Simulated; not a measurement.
## Wannier-function calculation, with input and output: BaTiO3

The run: Wannier-function calculation of BaTiO3 (5 atoms in the cell). Method and program: DFT, PBE, plane waves, PAW, no spin polarisation.

The structure derives from an entry of the Crystallography Open Database. The geometry comes from this level: r2SCAN.

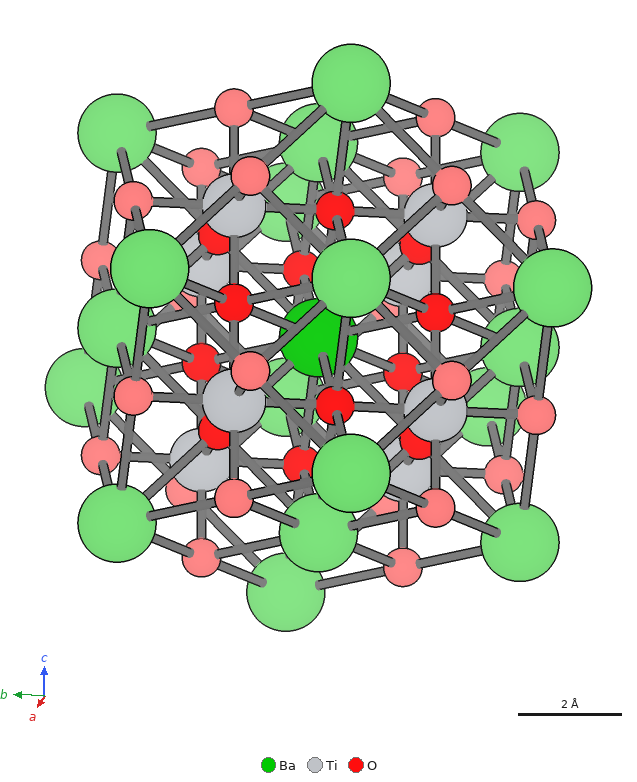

Figure 1. The input geometry (ball-and-stick view of the cell of the calculation, seen at an oblique angle; neighbours outside the cell are drawn fainter).

**The input**
```yaml
crystal:
  lattice:
    - [3.9940959633, 0.0, 0.0]
    - [0.0, 3.9940959633, 0.0]
    - [0.0, 0.0, 3.9940959633]
  atoms:
    - { symbol: Ba, position: [0.5, 0.5, 0.5] }
    - { symbol: Ti, position: [0.0, 0.0, 0.0] }
    - { symbol: O, position: [0.5, 0.0, 0.0] }
    - { symbol: O, position: [0.0, 0.5, 0.0] }
    - { symbol: O, position: [0.0, 0.0, 0.5] }
kpoints:
  mp_grid: { grid: [6, 6, 6] }
  band_path:
    path:
      - [[0.0, 0.0, 0.0], [4.869195029802e-51, 0.5, -1.48548857593e-69], [0.5, 0.5, -4.018285076467e-36], [0.0, 0.0, 0.0], [0.5, 0.5, 0.5], [4.869195029802e-51, 0.5, -1.48548857593e-69]]
      - [[0.5, 0.5, 0.5], [0.5, 0.5, -4.018285076467e-36]]
    npoints: 10
hamiltonian:
  xc: pbe
scf:
  occupations: { method: fixed }
  n_extra_bands: 9
output:
  forces: false
  stress: false
  eigenvalues: true
  wannier:
    kmesh: [4, 4, 4]
    projections: [{ species: O, l: p, shell: 2 }]
    minimise: true
    write_hr: true
    conv_tol: 1.0e-08
    max_iter: 1000
    disentanglement: { window: [-1.55, 17.64], frozen_window: [4.5, 12.1] }
  write_density: true
  write_potential: true
  elf: true
  volumetric_format: npy
```

**File wannier.win**
```
! dft wannier90 interface
! projections by site (counted from 0) and shell: 2 2P, 3 2P, 4 2P
! states of the run's bands (counted from 1): 1-27
num_bands = 27
num_wann  = 9
num_iter  = 2000
conv_tol = 1e-8
conv_window = 5
dis_win_min = -1.55
dis_win_max = 17.64
dis_froz_min = 4.5
dis_froz_max = 12.1
dis_num_iter = 10000
guiding_centres = true
write_hr = true

begin unit_cell_cart
Ang
             3.9940959633                      0.0                      0.0
                      0.0             3.9940959633                      0.0
                      0.0                      0.0             3.9940959633
end unit_cell_cart

begin atoms_frac
Ba                       0.5                      0.5                      0.5
Ti                       0.0                      0.0                      0.0
O                        0.5                      0.0                      0.0
O                        0.0                      0.5                      0.0
O                        0.0                      0.0                      0.5
end atoms_frac

mp_grid = 4 4 4
```

Hardware: 4 threads of Arm Neoverse V1, 24 GiB of memory available, shared host.

Run as:
```bash
dft run input.yaml --threads 4 --pin off --max-ram 5529MiB --backend cpu --events-out ev --progress --plain --runs-dir out
```

**The program's output**
```
scf.n_extra_bands = 9 over 20 filled bands (N_el = 40.0): the run solves 29 bands
Engine: dft, aarch64-unknown-linux-gnu
Pseudopotentials: kind: paw
Pseudopotential: Ba, paw, valence charge 10, recommended cutoff 420 eV (normal), Ba.paw
Pseudopotential: Ti, paw, valence charge 12, recommended cutoff 420 eV (normal), Ti.paw
Pseudopotential: O, paw, valence charge 6, recommended cutoff 420 eV (normal), O.paw
Functional definition: PBE
  parameter kappa = 0.804
  parameter beta = 0.06672455060314922
  exchange = pbe_x(kappa = kappa, mu = beta*pi^2/3)
  correlation = pbe_c(beta = beta)
Crystal: 5 atoms, lattice volume = 63.717 Å³
Basis set: ecut = 420 eV, 1237 PW (Γ)
Bands: 29, of which v1, the nominal top of the filled ones, is band 20 counted from 1 (19 counted from 0)
Symmetry: 48 space group operations
Space group: Pm-3m (ITA 221), of the structure as read, at distance tolerance 4.0e-5 Å
k-points: 20 of 216
Non-local potential: Ba, projectors of the file, l = 0: 3, l = 1: 2, l = 2: 2, l = 3: 2
Non-local potential: Ti, projectors of the file, l = 0: 3, l = 1: 2, l = 2: 3, l = 3: 1
Non-local potential: O, projectors of the file, l = 0: 2, l = 1: 2, l = 2: 1
PAW form: soft (Blöchl's): semilocal exchange-correlation on the pseudo side does not see the compensation charge
PAW one-centre angular grid: Ba, 194 points (default); XC on 64 Gauss nodes
PAW one-centre angular grid: Ti, 590 points (default); XC on 64 Gauss nodes
PAW one-centre angular grid: O, 110 points (default); XC on 64 Gauss nodes
Initial density: superposition of atomic densities (neutral atoms: chi_scale 0, normalization atom), corrected by the library's trained network
Initial wavefunctions: pseudopotential atomic-orbital guess
Functional: x = pbe(κ = 0.804, μ = 0.2195149727645171), c = pbe(β = 0.06672455060314922)
SCF iter   1: F=—  HF=-10159.552958 eV  |F-HF|=—  |Δ(HF+E_count)|=         —  Δρ=1.56e-3  dr2=7.23e-4  ethr=1.77e-3  ⟨swp⟩=4.5  Hψ=2358  notcnv=0  defer=123
preconditioner: auto → Resta (q_TF=auto, 2.525 Å⁻¹)  ε∞=4.7  [insulator: Δε(μ)=1.809 eV  Ē_g=13.622 eV  n_scr=18 (ndim 8)  ℏωp=26.3 eV  f_vac=0.000  ε∞_Penn≈4.7]
SCF iter   2: F=—  HF=-10159.553276 eV  |F-HF|=—  |Δ(HF+E_count)|=   3.18e-4  Δρ=8.29e-4  dr2=1.97e-4  ethr=1.81e-6  ⟨swp⟩=2.2  Hψ=1180  notcnv=0  defer=133
SCF iter   3: F=—  HF=-10159.553366 eV  |F-HF|=—  |Δ(HF+E_count)|=   9.02e-5  Δρ=4.41e-4  dr2=6.43e-5  ethr=4.91e-7  ⟨swp⟩=2.0  Hψ=748  notcnv=0  defer=134
SCF iter   4: F=—  HF=-10159.553401 eV  |F-HF|=—  |Δ(HF+E_count)|=   3.45e-5  Δρ=6.20e-5  dr2=1.63e-6  ethr=1.61e-7  ⟨swp⟩=2.6  Hψ=821  notcnv=0  defer=89
SCF iter   5: F=—  HF=-10159.553402 eV  |F-HF|=—  |Δ(HF+E_count)|=   1.54e-6  Δρ=2.40e-5  dr2=2.18e-7  ethr=4.07e-9  ⟨swp⟩=2.0  Hψ=860  notcnv=0  defer=93
SCF iter   6: F=-10159.553403 eV  HF=-10159.553403 eV  |F-HF|=3.80e-9  |Δ(HF+E_count)|=   2.71e-7  Δρ=4.06e-6  dr2=8.13e-9  ethr=2.50e-10  ⟨swp⟩=10.2  Hψ=3157  notcnv=0
SCF 1 converged in 6 iterations: F = -10159.553403 eV  dr2 = 8.13e-9
  greatest PAW one-centre occupation: 0.999 electrons in one spin orbital (limit 2), on the Ti atom at site 1 (counted from 0), in its partial waves of l = 0
```

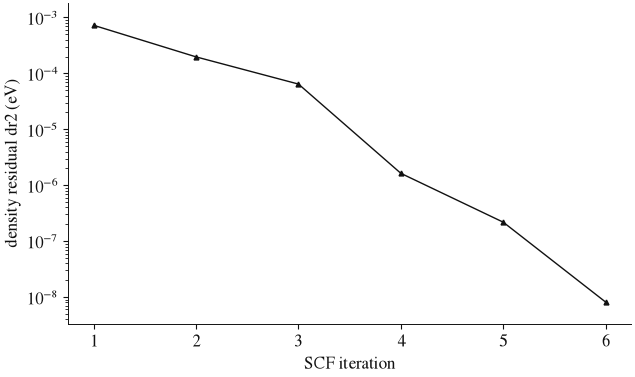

Figure 2. Convergence of the self-consistent field: density residual dr2 against the SCF iteration. The residual falls at every step.

```
NSCF: frozen V_eff on 62 k-points
NSCF: frozen V_eff on 13 k-points
the Wannier pass solved 13 of the 64 points of its mesh, and has the states at the others by symmetry: states obtained by the crystal's operations at points that were solved too leave a residual of 2.29e-13 eV (read by the count's bands and the next), within 4.17e-6 eV
NSCF: frozen V_eff on 13 k-points
the Wannier pass solved 13 of the 64 points of its mesh, and has the states at the others by symmetry: states obtained by the crystal's operations at points that were solved too leave a residual of 2.60e-13 eV (read by the count's bands and the next), within 4.17e-6 eV
SCF converged after 6 iterations
Free energy (F): -10159.553403 eV
Harris-Foulkes:  -10159.553403 eV  (|F-HF|=3.80e-9)
Internal energy: -10159.553403 eV  (E = F + TS)
E sigma→0 (E₀):  -10159.553403 eV
Fermi energy:    10.393644 eV
--- Per-component energies (eV) ---
  E_band       = -136.465395
  E_kinetic    = 970.648579
  E_local      = -2086.028063  (includes V_loc(G=0)·N_el)
  E_nonlocal   = 203.466587
  E_hartree    = 815.400595
  E_xc         = -491.726587
  E_vxc        = -546.498721  (∫ρ·V_xc dr)
  E_paw        = -6744.515824  (= ΣΔE_a)
  E_vpaw       = -308.863858  (= ΣTr[D̂ρ^β])
  E_aug_tail   = 0.007515  (compensation charges beyond the density's cutoff)
  E_ewald      = -2826.806204
  E_smearing   = -0.000000  (= −TS)
  E_closure    = 0.000000  (closes the sum)
  Σ components = -10159.553403   (vs F -10159.553403, Δ=0.00e0)
--- Band table (eV; the first three rows and the last of 20) ---
  k-point 0: bands = ["-46.1250", "-22.3498", "-22.3498", "-22.3498", "-14.2217", "-6.4618", "-5.7952", "-5.7952", "0.5823", "0.5823", "0.5823", "8.1369", "8.1369", "8.1369", "9.2733", "9.2733", "9.2733", "10.2936", "10.2936", "10.2936", "12.2167", "12.2167", "12.2167", "14.4052", "14.4052", "15.5783", "15.5783", "17.9372", "19.0956"]
  k-point 1: bands = ["-46.1248", "-22.3632", "-22.3493", "-22.3493", "-14.1907", "-6.4847", "-5.7869", "-5.7642", "0.6248", "0.6248", "0.6907", "7.6928", "8.0574", "8.0574", "9.0003", "9.0003", "9.0576", "9.6667", "10.1086", "10.1086", "12.2482", "12.7338", "12.7338", "14.4067", "15.0976", "16.0584", "16.0885", "18.5920", "19.0101"]
  k-point 2: bands = ["-46.1244", "-22.3898", "-22.3482", "-22.3482", "-14.1275", "-6.6162", "-5.7703", "-5.5959", "0.7131", "0.7131", "0.9039", "6.8318", "7.8139", "7.8139", "8.6710", "8.6710", "8.6827", "8.8194", "9.8362", "9.8362", "12.3131", "13.5758", "13.5758", "14.4093", "16.0599", "17.0607", "17.3016", "18.8382", "19.9347"]
  k-point 19: bands = ["-46.1224", "-22.3968", "-22.3968", "-22.3968", "-13.9458", "-5.5469", "-5.5469", "-5.5469", "-0.1528", "-0.1528", "-0.1528", "5.9378", "6.5704", "6.5704", "8.0613", "8.0613", "8.0613", "10.3936", "10.3936", "10.3936", "14.6423", "14.6423", "14.6423", "17.2624", "17.2624", "17.2624", "18.1878", "18.1878", "20.8626"]
Wannier search: line search 1 of at most 1000: gauge-dependent spread (as the search counts it) 0.1458600 Å², largest recent change 4.3e-3 Å² and fall left 1.6e-6 Å² against conv_tol 1.0e-8 Å², 0 stops escaped
```

**File rho_z.tsv**
```
# z_ang	rho[e/angstrom^3]
# format = dft-planar-average/11
# lattice	3.994095963	0.000000000	0.000000000
# lattice	0.000000000	3.994095963	0.000000000
# lattice	0.000000000	0.000000000	3.994095963
# sites	5
# site	56	1.997047982	1.997047982	1.997047982
# site	22	0.000000000	0.000000000	0.000000000
# site	8	1.997047982	0.000000000	0.000000000
# site	8	0.000000000	1.997047982	0.000000000
# site	8	0.000000000	0.000000000	1.997047982
0.000000	1.550144e0
0.147929	1.441698e0
0.295859	1.149655e0
0.443788	7.821365e-1
0.591718	4.768471e-1
0.739647	2.984015e-1
0.887577	2.285688e-1
1.035506	2.301464e-1
1.183436	2.787782e-1
1.331365	3.592049e-1
1.479295	4.607760e-1
1.627224	5.747447e-1
1.775154	6.783888e-1
1.923083	7.405540e-1
2.071013	7.405540e-1
2.218942	6.783888e-1
2.366872	5.747447e-1
2.514801	4.607760e-1
2.662731	3.592049e-1
2.810660	2.787782e-1
2.958590	2.301464e-1
3.106519	2.285688e-1
3.254449	2.984015e-1
3.402378	4.768471e-1
3.550308	7.821365e-1
3.698237	1.149655e0
3.846166	1.441698e0
```

**File v_z.tsv**
```
# z_ang	v_es[eV]	v_tot[eV]
# format = dft-planar-average/11
# xc	pbe
# density_cutoff_ev	1680
# datasets	Ba=:simpson_from_first_knot:soft	Ti=:simpson_from_first_knot:soft	O=:simpson_from_first_knot:soft
# lattice	3.994095963	0.000000000	0.000000000
# lattice	0.000000000	3.994095963	0.000000000
# lattice	0.000000000	0.000000000	3.994095963
# sites	5
# site	56	1.997047982	1.997047982	1.997047982
# site	22	0.000000000	0.000000000	0.000000000
# site	8	1.997047982	0.000000000	0.000000000
# site	8	0.000000000	1.997047982	0.000000000
# site	8	0.000000000	0.000000000	1.997047982
0.000000	-1.750840e-2	-1.384037e1
0.147929	6.210393e-1	-1.296478e1
0.295859	2.437202e0	-1.053288e1
0.443788	4.951799e0	-7.030565e0
0.591718	7.862483e0	-2.957312e0
0.739647	9.964129e0	2.485867e-1
0.887577	1.064799e1	1.435989e0
1.035506	1.036920e1	1.142927e0
1.183436	9.352770e0	-1.713987e-1
1.331365	7.799573e0	-2.389473e0
1.479295	5.673260e0	-5.308468e0
1.627224	3.636506e0	-8.135200e0
1.775154	2.046840e0	-1.030077e1
1.923083	1.151846e0	-1.150435e1
2.071013	1.151846e0	-1.150435e1
2.218942	2.046840e0	-1.030077e1
2.366872	3.636506e0	-8.135200e0
2.514801	5.673260e0	-5.308468e0
2.662731	7.799573e0	-2.389473e0
2.810660	9.352770e0	-1.713987e-1
2.958590	1.036920e1	1.142927e0
3.106519	1.064799e1	1.435989e0
3.254449	9.964129e0	2.485867e-1
3.402378	7.862483e0	-2.957312e0
3.550308	4.951799e0	-7.030565e0
3.698237	2.437202e0	-1.053288e1
3.846166	6.210393e-1	-1.296478e1
```

**File wannier.spreads.toml**
```
omega_i_ang2 = 12.519724528776266
omega_d_ang2 = 0.00000000000000000000000003836039775238606
omega_od_ang2 = 0.14585730455667276
omega_total_ang2 = 12.665581833332938
least_projectability = 0.7774723810478078
b_vectors_match_mmn = true
n_iter = 7
converged = true
rejected_fitted_steps = 0
dis_converged = true
dis_n_iter = 3
dis_n_moved = 0

[[wannier]]
r = [-0.000000000000018494853574140924, 0.00000000000000020012478929287814, 1.9970479816499989]
spread = 1.1933012455939243

[[wannier]]
r = [0.00000000000000014283347921120142, 1.997047981649998, 0.0000000000000002208419318608044]
spread = 1.1933012455952698

[[wannier]]
r = [1.99704798165, 0.00000000000000913492289392957, 0.0000000000000027555974152443845]
spread = 1.193301245619549

[[wannier]]
r = [-0.00000000000001497625417839423, 0.000000000000002623623031466663, 1.9970479816500148]
spread = 1.5142796826787257

[[wannier]]
r = [-0.000000000000005387219475283296, 1.9970479816500173, -0.0000000000000039857772192282246]
spread = 1.5142796827201184

[[wannier]]
r = [1.9970479816499864, -0.000000000000004264029706986852, -0.00000000000001149327613773343]
spread = 1.5142796827401948

[[wannier]]
r = [-0.00000000000000040998366810940835, 0.0000000000000003359701091446751, 1.997047981649998]
spread = 1.5142796827771945

[[wannier]]
r = [-0.0000000000000008460944821559237, 1.997047981649998, 0.000000000000006175102744648873]
spread = 1.5142796827968223

[[wannier]]
r = [1.9970479816500004, -0.0000000000000033196656536516255, 0.000000000000004750157744147333]
spread = 1.5142796828110483

[[curvature_check]]
after_line_search = 7
omega_tilde_before_ang2 = 0.14585730455667276
krylov_steps = 24
lowest_ritz_value_ang2 = 0.019361621129565153
residual_ang2 = 7.640127413514544e-11
settled = true
outcome = "no-negative-curvature"
```

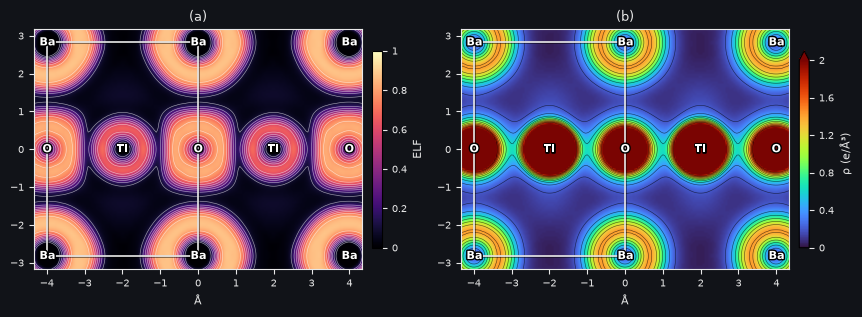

Figure 3. (a) electron localisation function; (b) valence electron density on the (110) plane of the conventional cell. The plane passes through Ba, Ti and O nuclei. Ti–O (2.00 Å): the density is about 0.64 e/Å³ at the midpoint; the ELF is about 0.20 at the midpoint. Away from the nuclei the density in this plane falls to 0.04 e/Å³ at its lowest. The strong features right at Ba and Ti lie inside the PAW spheres (semicore, d or f shells) and say nothing about bonding. The fields are those of the smooth PAW valence density.

**Summary**

```json
{"quantity": "outcome", "value": "converged"}
{"quantity": "space group (tolerance 0.01 Å)", "value": "Pm-3m (221)"}
{"quantity": "electrons treated", "value": "40"}
{"quantity": "free energy", "value": "−10159.5534 eV"}
{"quantity": "total spread of the Wannier functions", "value": "12.666 Å²"}
{"quantity": "Fermi energy", "value": "10.394 eV"}
{"quantity": "gap on the k-point mesh", "value": "1.82 eV"}
{"quantity": "wall time", "value": "3.2 s (CPU time 11 s)"}
{"quantity": "peak memory", "value": "0.36 GiB"}
```

**Notes**

Settings chosen away from the usual ones: windows.
